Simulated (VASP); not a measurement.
# Lattice of YSi across functionals and dispersion corrections, part 2 of 3

How close do the usual functionals, with and without dispersion, come to the cell of YSi? The start is a computed cell from the Materials Project.

VASP 6.6.1, plane waves and PAW; the level of theory is named at each step.

Still holding for the runs below: The k-mesh is coarse for a metal.

So far. Step 2 (Relaxation with LDA): It ends with a largest force of 0.009 eV/Å and a pressure of -0.03 GPa. The conventional cell has a = 4.193, b = 10.370 and c = 3.803 Å.

### 3. Relaxation with PBEsol

This step: PBEsol; plane waves and PAW (Y_sv, Si) (VASP 6.6.1).

PBEsol restores the gradient expansion of exchange and is tuned for the cells of solids.

Input file INCAR:

```
SYSTEM = YSi
PREC = Accurate
ENCUT = 520
EDIFF = 1E-06
NELM = 100
ISMEAR = -1
SIGMA = 0.05
LREAL = .FALSE.
ALGO = Normal
GGA = PS
NBANDS = 21
LASPH = .TRUE.
LORBIT = 11
LWAVE = .FALSE.
LCHARG = .FALSE.
KPAR = 4
IBRION = 2
NSW = 60
ISIF = 3
EDIFFG = -0.01
```

Input file POSCAR:

```
YSi
1.0
    2.1432990152     -5.2837738283      0.0000000000
    2.1432990152      5.2837738283      0.0000000000
    0.0000000000      0.0000000000      3.8336549400
Y Si
2 2
Direct
    0.1406278200      0.8593721800      0.2500000000
    0.8593721800      0.1406278200      0.7500000000
    0.4244761200      0.5755238800      0.2500000000
    0.5755238800      0.4244761200      0.7500000000
```

Input file KPOINTS:

```
Automatic mesh
0
Gamma
5 5 5
0 0 0
```

PAW data sets: Y_sv and Si (PBE family, release 64).

Started as:

```sh
$ mpirun -np 4 vasp_std
```

What it wrote:

```text
[banner, memory and clock lines left out]
running    4 mpi-ranks, on    1 nodes
 distrk:  each k-point on    1 cores,    4 groups
 distr:  one band on    1 cores,    1 groups

 POSCAR found type information on POSCAR Y Si
 POSCAR found :  2 types and       4 ions
 [... a notice as in an earlier step ...]

 LDA part: xc-table for (Slater+PW92), standard interpolation
 POSCAR, INCAR and KPOINTS ok, starting setup
 FFT: planning ... GRIDC
 FFT: planning ... GRID_SOFT
 FFT: planning ... GRID
 WAVECAR not read
 entering main loop
       N       E                     dE             d eps       ncg     rms          rms(c)
DAV:   1     0.118902293850E+03    0.11890E+03   -0.14571E+04  1134   0.134E+03
DAV:   2    -0.202722681688E+02   -0.13917E+03   -0.13435E+03  1368   0.290E+02
DAV:   3    -0.298357479513E+02   -0.95635E+01   -0.93866E+01  1978   0.488E+01
DAV:   4    -0.302173136855E+02   -0.38157E+00   -0.38055E+00  1475   0.976E+00
DAV:   5    -0.302298348693E+02   -0.12521E-01   -0.12519E-01  1713   0.157E+00    0.401E+01
DAV:   6    -0.289324625497E+02    0.12974E+01   -0.31862E+00  1312   0.777E+00    0.280E+01
DAV:   7    -0.288677551332E+02    0.64707E-01   -0.20700E+00  1708   0.660E+00    0.563E+00
DAV:   8    -0.288145215010E+02    0.53234E-01   -0.47194E-01  1333   0.315E+00    0.134E+00
DAV:   9    -0.288131033499E+02    0.14182E-02   -0.23884E-02  1611   0.895E-01    0.366E-01
DAV:  10    -0.288130445638E+02    0.58786E-04   -0.19744E-03  1653   0.306E-01    0.811E-02
DAV:  11    -0.288130246256E+02    0.19938E-04   -0.11055E-04  1398   0.637E-02    0.366E-02
DAV:  12    -0.288130230439E+02    0.15817E-05   -0.14558E-05  1567   0.222E-02    0.367E-02
DAV:  13    -0.288130229909E+02    0.53064E-07   -0.42586E-06  1186   0.106E-02
   1 F= -.28813023E+02 E0= -.28799719E+02  d E =-.288130E+02
 curvature:   0.00 expect dE= 0.000E+00 dE for cont linesearch  0.000E+00
 trial: gam= 0.00000 g(F)=  0.709E-03 g(S)=  0.801E-01 ort = 0.000E+00 (trialstep = 0.100E+01)
 search vector abs. value=  0.808E-01
 bond charge predicted
       N       E                     dE             d eps       ncg     rms          rms(c)
DAV:   1    -0.292003391161E+02   -0.38732E+00   -0.93345E+00  1487   0.195E+01    0.625E+00
DAV:   2    -0.289177069669E+02    0.28263E+00   -0.10512E+00  1382   0.641E+00    0.255E+00
DAV:   3    -0.288008350876E+02    0.11687E+00   -0.63256E-01  1830   0.404E+00    0.185E+00
DAV:   4    -0.288110921324E+02   -0.10257E-01   -0.61121E-02  1709   0.109E+00    0.185E+00
DAV:   5    -0.288223079143E+02   -0.11216E-01   -0.21338E-02  1842   0.503E-01    0.473E-01
DAV:   6    -0.288223734959E+02   -0.65582E-04   -0.21059E-03  1399   0.323E-01    0.210E-01
DAV:   7    -0.288233814492E+02   -0.10080E-02   -0.35976E-04  1487   0.140E-01    0.772E-02
DAV:   8    -0.288236335419E+02   -0.25209E-03   -0.53311E-04  1805   0.858E-02    0.486E-02
DAV:   9    -0.288236327115E+02    0.83045E-06   -0.29808E-05  1549   0.314E-02    0.153E-02
DAV:  10    -0.288236331372E+02   -0.42574E-06   -0.21425E-06  1172   0.817E-03
   2 F= -.28823633E+02 E0= -.28810571E+02  d E =-.106101E-01
[...]
3 F= -.28836853E+02 E0= -.28823710E+02  d E =-.238304E-01
[...]
4 F= -.28837951E+02 E0= -.28825078E+02  d E =-.109726E-02
[...]
5 F= -.28838032E+02 E0= -.28825260E+02  d E =-.117888E-02
 curvature:  -0.64 expect dE=-0.625E-04 dE for cont linesearch -0.468E-07
 trial: gam= 0.04461 g(F)=  0.240E-04 g(S)=  0.744E-04 ort = 0.120E-04 (trialstep = 0.983E+00)
 search vector abs. value=  0.103E-03
 bond charge predicted
       N       E                     dE             d eps       ncg     rms          rms(c)
DAV:   1    -0.288381757246E+02   -0.14277E-03   -0.69506E-03  1134   0.574E-01    0.102E-01
DAV:   2    -0.288381162087E+02    0.59516E-04   -0.31947E-04  1349   0.109E-01    0.435E-02
DAV:   3    -0.288380814497E+02    0.34759E-04   -0.62912E-05  1402   0.574E-02    0.938E-03
DAV:   4    -0.288380805956E+02    0.85418E-06   -0.59080E-06  1373   0.158E-02
   6 F= -.28838081E+02 E0= -.28825314E+02  d E =-.482998E-04
 trial-energy change:   -0.000048  1 .order   -0.000049   -0.000097   -0.000001
 step:   0.9966(harm=  0.9966)  dis= 0.00066  next Energy=   -28.838082 (dE=-0.493E-04)
 reached required accuracy - stopping structural energy minimisation
```

It took 45 s on 4 MPI ranks of Intel Xeon 6975P-C (Granite Rapids), shared host; peak memory 1.1 GiB.

OUTCAR, selected parts (step 3):

```text
 Found     27 irreducible k-points:

   NELECT =      30.0000    total number of electrons

 E-fermi :   5.5023

 k-point     1 :       0.0000    0.0000    0.0000
  band No.  band energies     occupation
    ...
     10      -0.3805      2.00000
     11       2.8399      2.00000
     12       3.3347      2.00000
     13       3.9371      2.00000
     14       4.2749      2.00000
     15       5.8640      0.00144
     16       6.4351      0.00000
     17       7.3483      0.00000
     18       8.2128      0.00000
     19       8.2425      0.00000
    ...

 k-point     2 :       0.2000    0.0000    0.0000
  band No.  band energies     occupation
    ...
     10      -0.1621      2.00000
     11       1.8249      2.00000
     12       3.6975      2.00000
     13       3.9369      2.00000
     14       4.1981      2.00000
     15       5.8589      0.00160
     16       6.5664      0.00000
     17       6.7205      0.00000
     18       7.1328      0.00000
     19       8.0087      0.00000
    ...

  Total        0.0048647     -0.0062955     -0.0043985      0.0000000      0.0000000      0.0000000
  in kB        0.0924279     -0.1196133     -0.0835706      0.0000000      0.0000000      0.0000000
  external PRESSURE =      -0.0369187 kB  Pullay stress =       0.0000000 kB

  energy-cutoff  :      520.00
  volume of cell :       84.33
      direct lattice vectors                 reciprocal lattice vectors
     2.109733675 -5.222508602 -0.000000000     0.236996738 -0.095739431 -0.000000000
     2.109733675  5.222508602  0.000000000     0.236996738  0.095739431  0.000000000
     0.000000000 -0.000000000  3.826717095     0.000000000 -0.000000000  0.261320598

 POSITION                                       TOTAL-FORCE (eV/Angst)
 -----------------------------------------------------------------------------------
      2.10973      3.75729      0.95668         0.000000      0.004682      0.000000
      2.10973     -3.75729      2.87004         0.000000     -0.004682     -0.000000
      2.10973      0.79342      0.95668         0.000000      0.002130      0.000000
      2.10973     -0.79342      2.87004         0.000000     -0.002130     -0.000000
 -----------------------------------------------------------------------------------
    total drift:                                0.000000      0.000000     -0.000000

  FREE ENERGIE OF THE ION-ELECTRON SYSTEM (eV)
  ---------------------------------------------------
  free  energy   TOTEN  =       -28.8380805956 eV

  energy  without entropy=      -28.8125477769  energy(sigma->0) =      -28.82531419

 total charge
# of ion       s       p       d       f       tot
--------------------------------------------------
    1        2.187   6.386   1.096   0.029   9.698
    2        2.187   6.386   1.096   0.029   9.698
    3        0.762   0.912   0.000   0.000   1.674
    4        0.762   0.912   0.000   0.000   1.674
--------------------------------------------------
tot          5.898  14.596   2.191   0.058  22.744

[... 9 parts as in an earlier step ...]

[... 5 further parts left out ...]
```

CONTCAR:

```
YSi
   1.00000000000000
     2.1097336749952649   -5.2225086015601025   -0.0000000000000000
     2.1097336749952649    5.2225086015601025    0.0000000000000000
     0.0000000000000000   -0.0000000000000000    3.8267170945612303
  Y               Si
     2     2
Direct
     0.1402788508624467    0.8597211491375535    0.2500000000000000
     0.8597211491375535    0.1402788508624467    0.7500000000000000
     0.4240388292296768    0.5759611707703233    0.2500000000000000
     0.5759611707703233    0.4240388292296768    0.7500000000000000
```

The PAW data sets were made with PBE, which is usual practice but a small mismatch for other functionals.

The steps of the relaxation:

```tsv
step	energy less that of the first step (eV)	largest force (eV/Å)	pressure (GPa)	volume (Å³)
1	0.0000	0.0778	-2.66	86.83
2	-0.0106	0.0562	2.37	82.38
3	-0.0238	0.0477	0.11	84.23
4	-0.0249	0.0211	0.02	84.30
5	-0.0250	0.0116	0.00	84.32
6	-0.0251	0.0047	0.00	84.33
```

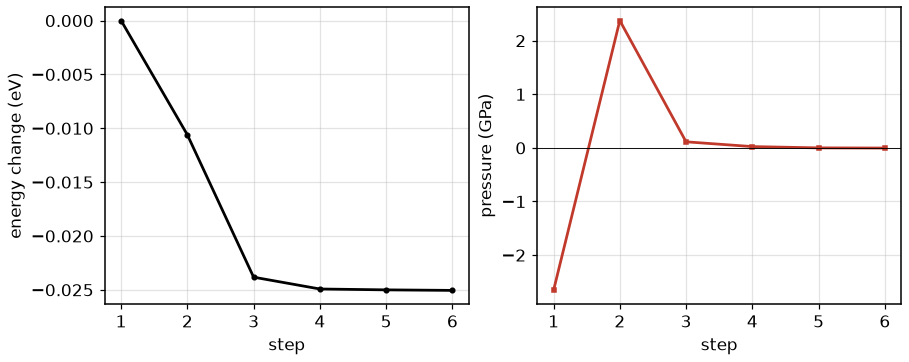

Energy and pressure along the relaxation.

```tsv
conventional cell, symmetrised	before	after	change
a (Å)	4.287	4.219	-1.6 %
b (Å)	10.568	10.445	-1.2 %
c (Å)	3.834	3.827	-0.2 %
volume (Å³/atom)	21.71	21.08	-2.9 %
```

The relaxed structure:

```cif
data_structure
_symmetry_space_group_name_H-M 'P 1'
_symmetry_Int_Tables_number 1
_cell_length_a 5.6325
_cell_length_b 5.6325
_cell_length_c 3.8267
_cell_angle_alpha 90.000
_cell_angle_beta 90.000
_cell_angle_gamma 136.006
_cell_volume 84.33
loop_
_atom_site_label
_atom_site_type_symbol
_atom_site_fract_x
_atom_site_fract_y
_atom_site_fract_z
_atom_site_occupancy
Y1 Y 0.14028 0.85972 0.25000 1
Y2 Y 0.85972 0.14028 0.75000 1
Si3 Si 0.42404 0.57596 0.25000 1
Si4 Si 0.57596 0.42404 0.75000 1
```

This step gave:

| Item | Value |
| --- | --- |
| free energy (TOTEN) | -28.84 eV |
| energy at zero smearing | -28.83 eV |
| Fermi energy | 5.502 eV |
| pressure | -0.003692 GPa |
| SCF cycles over all ionic steps | 47 |

It ends at 21.08 Å³/atom, -2.9 % from the start, with 0.00 GPa left. The conventional cell has a = 4.219, b = 10.445 and c = 3.827 Å.

### 4. Relaxation with r2SCAN

This step: r2SCAN; plane waves and PAW (Y_sv, Si) (VASP 6.6.1).

r2SCAN adds the kinetic-energy density, costs more than a GGA and is run with LASPH.

Changes to INCAR since step 3:

```diff
@@ -9,5 +9,5 @@
 ALGO = Normal
-GGA = PS
+METAGGA = R2SCAN
+LASPH = .TRUE.
 NBANDS = 21
-LASPH = .TRUE.
 LORBIT = 11
```

POSCAR is that of step 3.

KPOINTS is that of step 3.

Started as:

```sh
$ mpirun -np 4 vasp_std
```

What it wrote:

```text
[banner, memory and clock lines left out]
running    4 mpi-ranks, on    1 nodes
[...]
[... a notice as in an earlier step ...]

 LDA part: xc-table for (None), standard interpolation
 POSCAR, INCAR and KPOINTS ok, starting setup
[...]
entering main loop
       N       E                     dE             d eps       ncg     rms          rms(c)
DAV:   1     0.844157759243E+02    0.84416E+02   -0.15034E+04  1134   0.138E+03
DAV:   2    -0.584195969870E+02   -0.14284E+03   -0.13786E+03  1373   0.299E+02
DAV:   3    -0.694822475710E+02   -0.11063E+02   -0.10861E+02  2069   0.510E+01
DAV:   4    -0.699857573271E+02   -0.50351E+00   -0.50064E+00  1485   0.109E+01
[...]
DAV:  12    -0.617598393443E+02   -0.10332E-04   -0.21063E-05  1517   0.328E-02    0.139E-02
DAV:  13    -0.617598405143E+02   -0.11700E-05   -0.25382E-06  1155   0.115E-02    0.460E-03
DAV:  14    -0.617598405188E+02   -0.44747E-08   -0.60669E-07   922   0.634E-03
   1 F= -.61759841E+02 E0= -.61748655E+02  d E =-.617598E+02
[... from here on, the cycles between the ionic steps are left out ...]
   2 F= -.61762025E+02 E0= -.61751321E+02  d E =-.218412E-02
   3 F= -.61762029E+02 E0= -.61751303E+02  d E =-.218809E-02
   4 F= -.61762217E+02 E0= -.61751538E+02  d E =-.187942E-03
   5 F= -.61762217E+02 E0= -.61751541E+02  d E =-.188721E-03
   6 F= -.61762243E+02 E0= -.61751580E+02  d E =-.253612E-04
 trial-energy change:   -0.000025  1 .order   -0.000025   -0.000049   -0.000000
 step:   1.0072(harm=  1.0072)  dis= 0.00066  next Energy=   -61.762242 (dE=-0.246E-04)
 reached required accuracy - stopping structural energy minimisation
```

It took 1.8 min on 4 MPI ranks; peak memory 1 GiB; 7.1 min of CPU time.

OUTCAR, selected parts (step 4):

```text
  Total        0.0048638     -0.0194810     -0.0085766      0.0000000      0.0000000      0.0000000
  in kB        0.0896137     -0.3589313     -0.1580201      0.0000000      0.0000000      0.0000000
  external PRESSURE =      -0.1424459 kB  Pullay stress =       0.0000000 kB

 POSITION                                       TOTAL-FORCE (eV/Angst)
 -----------------------------------------------------------------------------------
      2.13686      3.79423      0.96469         0.000000      0.006602     -0.000000
      2.13686     -3.79423      2.89408         0.000000     -0.006602      0.000000
      2.13686      0.79770      0.96469         0.000000      0.003393     -0.000000
      2.13686     -0.79770      2.89408         0.000000     -0.003393      0.000000
 -----------------------------------------------------------------------------------
    total drift:                               -0.000000     -0.000000      0.000000

  FREE ENERGIE OF THE ION-ELECTRON SYSTEM (eV)
  ---------------------------------------------------
  free  energy   TOTEN  =       -61.7622426877 eV

  energy  without entropy=      -61.7409167112  energy(sigma->0) =      -61.75157970

[... 2 parts as in an earlier step ...]

[... 2 further parts left out ...]
[key lines of the parts left out:]
E-fermi :   5.5077
```

Relaxation path:

```tsv
step	energy less that of the first step (eV)	largest force (eV/Å)	pressure (GPa)	volume (Å³)
1	0.0000	0.0446	0.11	86.83
2	-0.0022	0.0288	-0.10	87.02
3	-0.0022	0.0292	-0.08	87.01
4	-0.0024	0.0118	0.06	86.89
5	-0.0024	0.0109	0.05	86.88
6	-0.0024	0.0066	-0.01	86.96
```

```tsv
conventional cell, symmetrised	before	after	change
a (Å)	4.287	4.274	-0.3 %
b (Å)	10.568	10.546	-0.2 %
c (Å)	3.834	3.859	+0.7 %
volume (Å³/atom)	21.71	21.74	+0.1 %
```

Final coordinates:

```xyz
4
Lattice="2.1369 -5.2730 0.0000 2.1369 5.2730 0.0000 0.0000 0.0000 3.8588" Properties=species:S:1:pos:R:3 pbc="T T T"
Y     2.1369    3.7942    0.9647
Y     2.1369   -3.7942    2.8941
Si    2.1369    0.7977    0.9647
Si    2.1369   -0.7977    2.8941
```

It ends at 21.74 Å³/atom, +0.1 % from the start, with -0.01 GPa left. The conventional cell has a = 4.274, b = 10.546 and c = 3.859 Å.

### 5. Relaxation with r2SCAN + rVV10

This step: r2SCAN with rVV10; plane waves and PAW (Y_sv, Si) (VASP 6.6.1).

LUSE_VDW switches on a nonlocal correlation term for dispersion.

Changes to INCAR since step 4:

```diff
@@ -10,2 +10,6 @@
 METAGGA = R2SCAN
+LUSE_VDW = .TRUE.
+IVDW_NL = 2
+BPARAM = 11.95
+CPARAM = 0.0093
 LASPH = .TRUE.
```

POSCAR is that of step 4.

KPOINTS is that of step 4.

Started as:

```sh
$ mpirun -np 4 vasp_std
```

What it wrote:

```text
[banner, memory and clock lines left out]
running    4 mpi-ranks, on    1 nodes
[...]
|                                                                             |
|               ----> ADVICE to this user running VASP <----                  |
|                                                                             |
|     You have switched on vdW-DFT.                                           |
|     This routine was written and supplied by Jiri Klimes. We recommend      |
|     that you carefully read and cite the following publications:            |
|       J. Klimes, D.R. Bowler, A. Michelides                                 |
|          J. Phys.: Cond Matt. 22 022201 (2010)                              |
|       J. Klimes, D.R. Bowler, A. Michelides                                 |
|          Phys. Rev. B. 83, 195131 (2011)                                    |
|     and references therein.                                                 |
|                                                                             |

[...]
Total rVV10 correction in eV:      0.5199335    32.7904246
Total rVV10 correction in eV:      0.5199335    32.7904246
Total rVV10 correction in eV:      0.5199335    32.7904246
Total rVV10 correction in eV:      0.5199335    32.7904246
Total rVV10 correction in eV:      0.5199319    32.7904246
Total rVV10 correction in eV:      0.5199319    32.7904246
Total rVV10 correction in eV:      0.5199319    32.7904246
Total rVV10 correction in eV:      0.5199319    32.7904246
   1 F= -.61239488E+02 E0= -.61228229E+02  d E =-.612395E+02
[... from here on, the cycles between the ionic steps are left out ...]
   2 F= -.61241981E+02 E0= -.61231154E+02  d E =-.249349E-02
   3 F= -.61242237E+02 E0= -.61231316E+02  d E =-.274971E-02
   4 F= -.61242562E+02 E0= -.61231827E+02  d E =-.324258E-03
   5 F= -.61242566E+02 E0= -.61231809E+02  d E =-.328494E-03
   6 F= -.61242567E+02 E0= -.61231814E+02  d E =-.329337E-03
   7 F= -.61242565E+02 E0= -.61231822E+02  d E =-.327872E-03
   8 F= -.61242567E+02 E0= -.61231820E+02  d E =-.329234E-03
   9 F= -.61242606E+02 E0= -.61231886E+02  d E =-.397753E-04
 trial-energy change:   -0.000040  1 .order   -0.000040   -0.000090    0.000010
 step:   0.8488(harm=  0.8488)  dis= 0.00074  next Energy=   -61.242607 (dE=-0.404E-04)
 reached required accuracy - stopping structural energy minimisation
```

Run time: 6.9 min. Hardware: 4 MPI ranks; peak memory 1.8 GiB; 28 min of CPU time.

OUTCAR, selected parts (step 5):

```text
  Total        0.0267528      0.0035556     -0.0203153      0.0000000     -0.0000000      0.0000000
  in kB        0.4961245      0.0659382     -0.3767426      0.0000000     -0.0000000      0.0000000
  external PRESSURE =       0.0617734 kB  Pullay stress =       0.0000000 kB

 POSITION                                       TOTAL-FORCE (eV/Angst)
 -----------------------------------------------------------------------------------
      2.13148      3.78408      0.96312         0.000000      0.004180     -0.000000
      2.13148     -3.78408      2.88936         0.000000     -0.004180      0.000000
      2.13148      0.79690      0.96312         0.000000      0.002682     -0.000000
      2.13148     -0.79690      2.88936         0.000000     -0.002682      0.000000
 -----------------------------------------------------------------------------------
    total drift:                                0.000000      0.000000      0.000000

  FREE ENERGIE OF THE ION-ELECTRON SYSTEM (eV)
  ---------------------------------------------------
  free  energy   TOTEN  =       -61.2426063325 eV

  energy  without entropy=      -61.2211657590  energy(sigma->0) =      -61.23188605

[... 2 parts as in an earlier step ...]

[... 2 further parts left out ...]
[key lines of the parts left out:]
E-fermi :   5.5301
```

Relaxation path:

```tsv
step	energy less that of the first step (eV)	largest force (eV/Å)	pressure (GPa)	volume (Å³)
1	0.0000	0.0363	-0.48	86.83
2	-0.0025	0.0235	0.42	86.02
3	-0.0027	0.0214	0.21	86.21
4	-0.0031	0.0122	-0.06	86.45
5	-0.0031	0.0127	-0.01	86.42
6	-0.0031	0.0126	-0.01	86.42
7	-0.0031	0.0125	-0.03	86.43
8	-0.0031	0.0125	-0.06	86.43
9	-0.0031	0.0042	0.01	86.39
```

```tsv
conventional cell, symmetrised	before	after	change
a (Å)	4.287	4.263	-0.6 %
b (Å)	10.568	10.521	-0.4 %
c (Å)	3.834	3.852	+0.5 %
volume (Å³/atom)	21.71	21.60	-0.5 %
```

Final coordinates:

```cif
data_structure
_symmetry_space_group_name_H-M 'P 1'
_symmetry_Int_Tables_number 1
_cell_length_a 5.6760
_cell_length_b 5.6760
_cell_length_c 3.8525
_cell_angle_alpha 90.000
_cell_angle_beta 90.000
_cell_angle_gamma 135.887
_cell_volume 86.39
loop_
_atom_site_label
_atom_site_type_symbol
_atom_site_fract_x
_atom_site_fract_y
_atom_site_fract_z
_atom_site_occupancy
Y1 Y 0.14034 0.85966 0.25000 1
Y2 Y 0.85966 0.14034 0.75000 1
Si3 Si 0.42426 0.57574 0.25000 1
Si4 Si 0.57574 0.42426 0.75000 1
```

It ends at 21.60 Å³/atom, -0.5 % from the start, with 0.01 GPa left. The conventional cell has a = 4.263, b = 10.521 and c = 3.852 Å. Against plain r2SCAN, the dispersion term moves a by -0.3 %, b by -0.2 % and c by -0.2 %.

(Part 2 of 3 ends here.)

[Lines on the potential files, build, host, timing and source positions are cut from VASP's logs without a mark.]

[Logs are printed without paths, hosts, clocks, repeated set-up lines and the standing remarks that a program may print on its own settings, such as how far it seeks lower states.]

[Hosts, paths, dates, database ids (printed as entryN), source tags and the programs' standing remarks are cut or masked in the printed files.]

[A measured line is paired with the nearest computed mode of its activity, which favours agreement.]

[In band tables of VASP the shares of atoms and orbitals are scaled to a sum of 1 inside the atoms' spheres.]
